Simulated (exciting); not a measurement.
# X-ray absorption near the N K edge of Sr₂NCl from the Bethe–Salpeter equation

Sr₂NCl, trigonal, space group R3̄m (No. 166), a = 3.889 Å and c = 20.898 Å. The absorbing N atom has six Sr at 2.61 Å as nearest neighbours. The N K edge comes from the Bethe–Salpeter equation on LDA bands in exciting, an all-electron program, with 42 empty bands on 3 × 3 × 3 k-points and a Lorentzian half width of 0.45 eV. The curves differ in how much of the interaction between the excited electron and the core hole they keep.

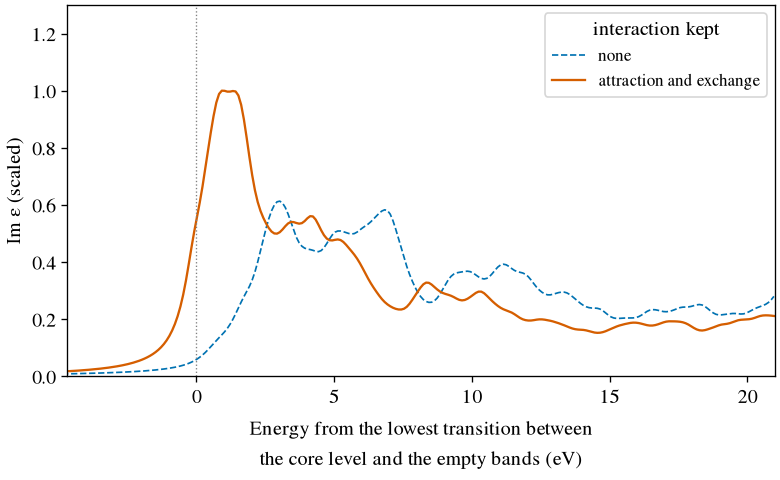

In the range drawn the curve without any interaction is highest at 3.0 and 6.8 eV, the one with the full interaction at 1.0 and 1.3 eV. Of the absorption drawn, the part below 3 eV rises from 13 to 37 %: the attraction between the electron and the hole moves weight down. The first bright line lies 0.1 eV below the plot's zero, too little on such a mesh to tell whether the core hole binds the electron. On 27 k-points such energies aren't converged. With 27 k-points the small features at higher energy aren't all real. The computed onset is no measured edge energy, so only energy differences are shown.

Measured cost of this study's runs, whether or not they are used above (exciting, LDA, LAPW, Sr2NCl, 4 atoms, k-mesh 3×3×3), on shared hosts:

| run | empty bands | hardware | runs | wall time |
| --- | --- | --- | --- | --- |
| SCF | – | 4 MPI ranks of Arm Neoverse V1 | 2 | 26 to 27 s each |
| core-level BSE | 42 | 4 MPI ranks of Arm Neoverse V1 | 1 | 21 min |
| independent-particle core spectrum, from stored matrix elements | 42 | 4 threads of Arm Neoverse V1 | 1 | 1.5 s |

Each time is that of one step. Some steps read the files of earlier runs, which need not all be listed here.
